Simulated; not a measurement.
# Absorption coefficient of CsCl

CsCl, cubic, space group Pm3̄m (No. 221), a = 4.123 Å. The run used PBEsol and spin–orbit coupling, from independent transitions between the bands, on a mesh of 8 × 8 × 8 k-points with the bands interpolated in between, with Gaussian lines of 0.17 eV full width. The curve follows from the dielectric function.

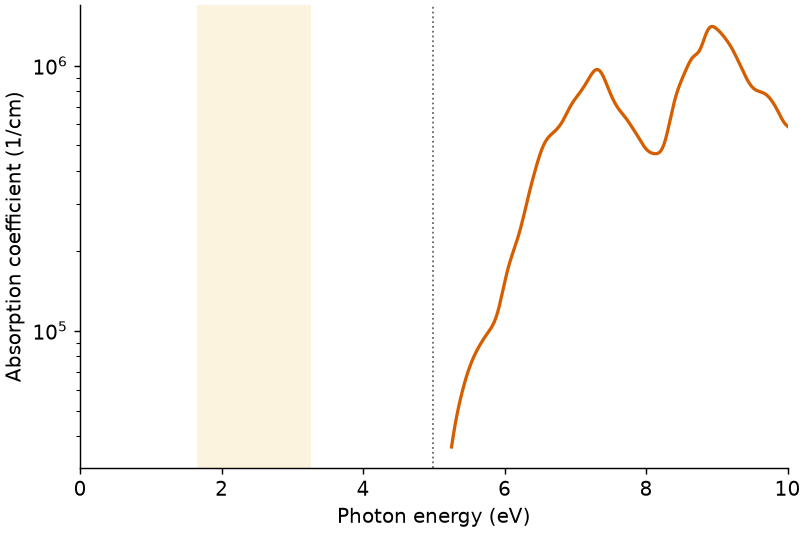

The dotted line marks the smallest vertical gap, 4.99 eV. The absorption curve is drawn from 5.2 eV on, since nearer the gap the width of the lines shapes it. At 6.0 eV the coefficient is 150000 per cm, so the intensity falls to 1/e within 65.8 nm. Visible light is shaded. All of it lies below the calculated gap, so a perfect crystal would be colourless at this level.

The attraction between electron and hole is left out; with a gap this wide it binds excitons that shape the first part of a measured spectrum. Local fields are left out too. The gap of PBEsol is as a rule too small: direct transitions that show just above it here may need more energy in the real crystal.

Measured cost: 47 s on 4 threads of Arm Neoverse V1, shared host (SCF, optical response and bands, PBEsol, spin-orbit, CsCl, 2 atoms, k-mesh 6×6×6, cutoff 420 eV, dense mesh 8×8×8).
